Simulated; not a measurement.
Mo (Im-3m), space group Im-3m: Eliashberg function α²F against phonon energy.

Computed with an electronic-structure code: DFT PBE, scalar-relativistic, plane waves, PAW. Settings: cutoff 420 eV, 9×9×9 k-mesh, Methfessel-Paxton occupations, smearing width 0.2 eV, 16×16×16 scattering mesh, 3×3×3 q-mesh. The resistivity is not converged: the component that moves most changes by 14 % between the two finest meshes at 300 K.

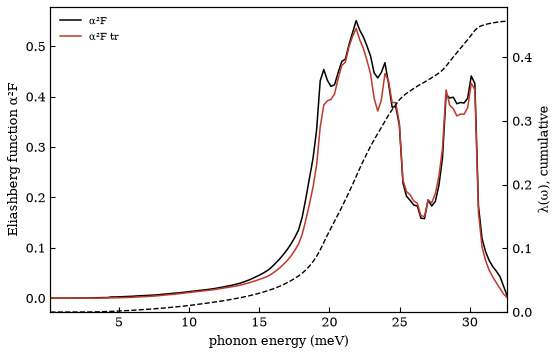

Eliashberg function α²F, plotted against phonon energy. The dashed line is the running λ.

**Question.** Describe the result.

λ = 2∫α²F(ω)/ω dω weights soft modes most: the lower half of the spectrum holds 4 % of the area but 8 % of λ. Twice the integral of α²F/ω over this curve gives λ = 0.46, half of it from below 22.4 meV. The most distinct maxima of the Eliashberg function α²F (α²F) lie at 21.9 and 30.1 meV, the highest at 21.9 meV.

The Eliashberg function α²F has structure finer than the step of the table below, so its rows give means over 2 meV, whole bins alone (the curve runs from 0.128 to 32.7 meV). Peaks (meV: height): α²F 21.9: 0.551, 30.1: 0.441; α²F tr 21.9: 0.535, 24.0: 0.446, 30.1: 0.426.

Eliashberg function α²F against phonon energy; means over each step:

| phonon energy (meV) | α²F | α²F tr |
| --- | --- | --- |
| 2 | 1.3e-4 | 2.3e-5 |
| 4 | 0.00151 | 4.3e-4 |
| 6 | 0.00399 | 0.00199 |
| 8 | 0.00748 | 0.00551 |
| 10 | 0.0130 | 0.0113 |
| 12 | 0.0203 | 0.0182 |
| 14 | 0.0340 | 0.0289 |
| 16 | 0.0670 | 0.0523 |
| 18 | 0.175 | 0.138 |
| 20 | 0.427 | 0.386 |
| 22 | 0.511 | 0.494 |
| 24 | 0.422 | 0.400 |
| 26 | 0.197 | 0.203 |
| 28 | 0.290 | 0.293 |
| 30 | 0.340 | 0.322 |

Cost of the run (DFPT phonons and electron-phonon coupling, PBE, Mo, 1 atom, k-mesh 9×9×9, cutoff 420 eV, q-mesh 3×3×3, dense mesh 16×16×16): 93 s of wall time on 4 threads of Arm Neoverse V1, shared host.

[Hosts, paths, dates, database ids (printed as entryN), source tags and the programs' standing remarks are cut or masked in the printed files.]
